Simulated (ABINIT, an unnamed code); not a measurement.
# Al3BC (P6_3/mmc): G0W0 with ABINIT, start to end, part 3 of 3

Aim: the G0W0 gap of Al3BC (P6_3/mmc) on PBEsol, step by step.

ABINIT 10.8.3; PBEsol and many-body steps on it, plane waves. Known limits of the many-body steps: not at the basis limit; coarse k mesh.

So far. Step 4 (Empty states on the mesh, 3×3×1 mesh, 81 bands): On this mesh the gap is 1.055 eV. The earlier step found 0.371 eV, so this mesh misses an edge. Step 5 (Screening, 3×3×1 mesh, 75 bands, screening to 98 eV): Local fields lower ε∞ by 10 %. On a Γ-centred mesh this coarse the value itself is usually too large, while a short band sum pulls it down.

## (6) Self-energy, 3×3×1 mesh, 75 bands, screening to 98 eV

The self-energy is evaluated for the states that the input lists, and the levels follow from it, in one-shot runs by the linearised quasiparticle equation.

This step: G0W0 on PBEsol, plane waves, norm-conserving pseudopotentials.

File run.abi:

```
acell 3*1.0 Angstrom
rprim 
  3.481176662135 0.000000000017 0.000000000000
  -1.740588331082 3.014787424462 0.000000000000
  0.000000000000 0.000000000000 11.468372060000
ntypat 3
znucl 13 5 6
natom 10
typat 1 1 1 1 1 1 2 2 3 3
xred 
  0.666666666667 0.333333333333 0.924244960000
  0.333333333333 0.666666666667 0.075755040000
  0.333333333333 0.666666666667 0.424244960000
  0.666666666667 0.333333333333 0.575755040000
  0.000000000000 0.000000000000 0.750000000000
  0.000000000000 0.000000000000 0.250000000000
  0.000000000000 0.000000000000 0.000000000000
  0.000000000000 0.000000000000 0.500000000000
  0.333333333333 0.666666666667 0.250000000000
  0.666666666667 0.333333333333 0.750000000000
pp_dirpath "pseudos"
pseudos "Al.upf, B.upf, C.upf"
ecut 37
ngkpt 3 3 1
nshiftk 1
shiftk 0 0 0
kptopt 1
chksymbreak 0
istwfk *1
occopt 1
irdwfk 1
optdriver 4
nband 75
gwcalctyp 0
ecutsigx 37
symsigma 1
nkptgw 2
kptgw 
  0.0000000000 0.0000000000 0.0000000000
  0.3333333333 0.0000000000 0.0000000000
bdgw 
  15 18
  15 18
ecuteps 3.6
irdscr 1
ppmodel 1
indata_prefix "in"
outdata_prefix "out"
tmpdata_prefix "tmp"
```

The run is started by

```sh
$ OMP_NUM_THREADS=1 mpirun -n 4 abinit run.abi > log
```

Numbers of over 12 decimals in the logs are rounded to 6 here.

Output:

```text
.Version 10.8.3 of ABINIT. v10.8.2 released Aug 2026.

 Symmetries : space group P6_3/m m c (#194); Bravais hP (primitive hexag.)
[... echo of the input left out ...]
== DATASET  1 ==================================================================
-   mpi_nproc: 4, omp_nthreads: 1 (-1 if OMP is not activated)

--- !DatasetInfo
iteration_state: {dtset: 1, }
dimensions: {natom: 10, nkpt: 3, mband: 75, nsppol: 1, nspinor: 1, nspden: 1, mpw: 8811, }
cutoff_energies: {ecut:  37.0, pawecutdg:  -1.0, }
electrons: {nelect:   3.20000000E+01, charge:   0.00000000E+00, occopt:   1.00000000E+00, tsmear:   1.00000000E-02, }

 SIGMA: Calculation of the GW corrections

 Based on a program developped by R.W. Godby, V. Olevano, G. Onida, and L. Reining.
 Incorporated in ABINIT by V. Olevano, G.-M. Rignanese, and M. Torrent.
.Using double precision arithmetic ; gwpc =  8

[... cell and pseudopotentials left out ...]
--------------------------------------------------------------------------------

 ==== K-mesh for the wavefunctions ====
 Number of points in the irreducible wedge :     3
[... list of points left out ...]
 Together with 24 symmetry operations and time-reversal symmetry
 yields     9 points in the full Brillouin Zone.

 ==== Q-mesh for screening function ====
 Number of points in the irreducible wedge :     3
[... list of points left out ...]
 Together with 24 symmetry operations and time-reversal symmetry
 yields     9 points in the full Brillouin Zone.

 vcoul_init : cutoff-mode = AUXILIARY_FUNCTION
 q-points for optical limit:   1
     1)      0.000010    0.000020    0.000030
 setmesh: FFT mesh size selected  =    32x   32x  120
          total number of points  =       122880

 Number of electrons calculated from density =   32.0000; Expected =   32.0000
 average of density, n =  0.039398
 r_s =    1.8231
 omega_plasma =   19.1465 [eV]

 === KS Band Gaps ===
  >>>> For spin  1
   Minimum direct gap =   1.6099 [eV], located at k-point      :   0.0000  0.0000  0.0000
   Fundamental gap    =   1.0547 [eV], Top of valence bands at :   0.0000  0.0000  0.0000
                                       Bottom of conduction at :   0.3333  0.0000  0.0000
 SIGMA fundamental parameters:
 PLASMON POLE MODEL  1
 number of plane-waves for SigmaX                 8657
 number of plane-waves for SigmaC and W            265
 number of plane-waves for wavefunctions          8657
 number of bands                                    75
 number of independent spin polarizations            1
 number of spinorial components                      1
 number of k-points in IBZ                           3
 number of q-points in IBZ                           3
 number of symmetry operations                      24
 number of k-points in BZ                            9
 number of q-points in BZ                            9
 number of frequencies for dSigma/dE                 9
 frequency step for dSigma/dE [eV]                0.25
 number of omega for Sigma on real axis              0
 max omega for Sigma on real axis  [eV]           0.00
 zcut for avoiding poles [eV]                     0.10

 EPSILON^-1 parameters (SCR file):
 dimension of the eps^-1 matrix on file            265
 dimension of the eps^-1 matrix used               265
 number of plane-waves for wavefunctions          8657
 number of bands                                    75
 number of q-points in IBZ                           3
 number of frequencies                               2
 number of real frequencies                          1
 number of imag frequencies                          1

 matrix elements of self-energy operator (all in [eV])

 Perturbative Calculation

--- !SelfEnergy_ee
iteration_state: {dtset: 1, }
kpoint     : [   0.000,    0.000,    0.000, ]
spin       : 1
KS_gap     :    1.610
QP_gap     :    2.018
Delta_QP_KS:    0.408
data: !SigmaeeData |
     Band     E0 <VxcDFT>   SigX SigC(E0)      Z dSigC/dE  Sig(E)    E-E0       E
       15   7.988 -12.145 -14.221   2.427   0.777  -0.288 -11.872   0.272   8.260
       16   7.988 -12.145 -14.221   2.427   0.777  -0.288 -11.872   0.272   8.260
       17   9.598 -11.093  -6.567  -3.663   0.788  -0.270 -10.413   0.680  10.278
       18  11.460 -10.660  -5.447  -4.261   0.788  -0.270  -9.910   0.750  12.210

--- !SelfEnergy_ee
iteration_state: {dtset: 1, }
kpoint     : [   0.333,    0.000,    0.000, ]
spin       : 1
KS_gap     :    2.266
QP_gap     :    2.715
Delta_QP_KS:    0.448
data: !SigmaeeData |
     Band     E0 <VxcDFT>   SigX SigC(E0)      Z dSigC/dE  Sig(E)    E-E0       E
       15   6.252 -11.848 -13.935   2.372   0.777  -0.287 -11.627   0.221   6.472
       16   6.776 -12.244 -14.848   2.819   0.772  -0.295 -12.078   0.167   6.943
       17   9.042  -9.659  -5.304  -3.584   0.799  -0.252  -9.043   0.615   9.658
       18   9.511  -9.906  -5.623  -3.502   0.796  -0.256  -9.284   0.622  10.133

== END DATASET(S) ==============================================================
================================================================================

 -outvars: echo values of variables after computation  --------
           etotal      0.0000000000E+00
            nband          75
             nkpt           3
          spgroup         194
 [... the other variables as echoed above ...]

 Calculation completed.
```

This step gave:

| Quantity | Value |
| --- | --- |
| G0W0 gap on the points computed | 1.398 eV |
| starting gap on the mesh | 1.055 eV |
| k of the valence top | 0, 0, 0 |
| k of the conduction bottom | 0.3333, 0, 0 |
| Z at the valence top | 0.777 |
| Z at the conduction bottom | 0.799 |
| least direct G0W0 gap on the computed points | 2.018 eV |

The gap on the mesh goes from 1.05 eV to 1.40 eV, a correction of +0.34 eV. The start differs from the 0.37 eV found before because the two sample other k points.

Limits: finite bands, cutoff and mesh; coarse k mesh. v1 is the top filled band, c1 the lowest empty one. The levels before and after the correction (eV, zero at the valence-band top of each column):

```csv
,conduction bottom,valence top
Kohn-Sham,1.05,0.00
G0W0,1.40,0.00
```

```csv
,level,energy (eV)
Kohn-Sham,Γ v2-v1,0.000
Kohn-Sham,Γ c1,1.610
Kohn-Sham,Γ c2,3.472
Kohn-Sham,(0.333 0 0) v2,-1.736
Kohn-Sham,(0.333 0 0) v1,-1.211
Kohn-Sham,(0.333 0 0) c1,1.055
Kohn-Sham,(0.333 0 0) c2,1.524
G0W0,Γ v2-v1,0.000
G0W0,Γ c1,2.018
G0W0,Γ c2,3.950
G0W0,(0.333 0 0) v2,-1.788
G0W0,(0.333 0 0) v1,-1.317
G0W0,(0.333 0 0) c1,1.398
G0W0,(0.333 0 0) c2,1.873
```

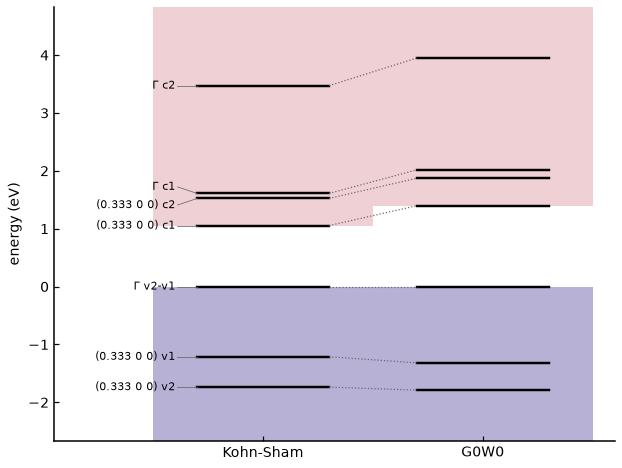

Levels before and after the correction. Shaded: valence and conduction bands.

## (8) Results

```json
{"PBEsol gap": "0.37 eV, indirect", "G0W0 gap on the mesh": "1.40 eV", "G0W0 gap over the zone (rigid shift)": "0.71 eV", "GW settings": "3×3×1 mesh, 75 bands, screening to 98 eV, Godby-Needs plasmon pole", "known limits": "not at the basis limit; coarse k mesh"}
```

What this shows: G0W0 moves the gap on the mesh from 1.05 eV to 1.40 eV (+0.34 eV), with Z of 0.78 and 0.80 at the edges. The mesh misses the band edges by 0.68 eV in all; a rigid shift gives 0.71 eV for the zone. Local fields lower the RPA ε∞ on this mesh from 19.80 to 17.87; a Γ-centred mesh this coarse tends to raise both, most where the direct gap is narrow, while a short band sum lowers them. Only 2 of the mesh's irreducible points were corrected, so a valley elsewhere could overtake. Bands and cutoff are finite, so the gap is not at the basis limit. The miss can reach some tenths of an eV and take either sign; the mesh is an error of its own. In the G0W0 run levels were corrected at 2 k points alone, so a gap called «on the mesh» is the least over those, and an edge elsewhere would be missed. A denser mesh or path gives a starting gap of 0.37 eV: the GW mesh misses a band edge, so its gaps are not the fundamental one. The 3×3×1 mesh is coarse for this cell, which bears on the long-range parts of exchange and screening.

[Paths, hosts, dates, memory and timing lines, banners, echoed tables and standing remarks are left out of the program output.]

[Logs are printed without paths, hosts, clocks, repeated set-up lines and the standing remarks that a program may print on its own settings, such as how far it seeks lower states.]

[Runs of the session that timed out or met a known fault of the program may be left out.]

[Hosts, paths, dates, database ids (printed as entryN), source tags and the programs' standing remarks are cut or masked in the printed files.]

[G0W0 gaps are taken among the corrected bands and points alone; a level outside them can change the order at an edge.]

[Where the unnamed code stands beside ABINIT at settings called matched, ABINIT's density can come from a denser mesh and the files from another edition; pairs whose starting gaps differed by over 0.03 eV were left out, so agreement reads better than it is.]
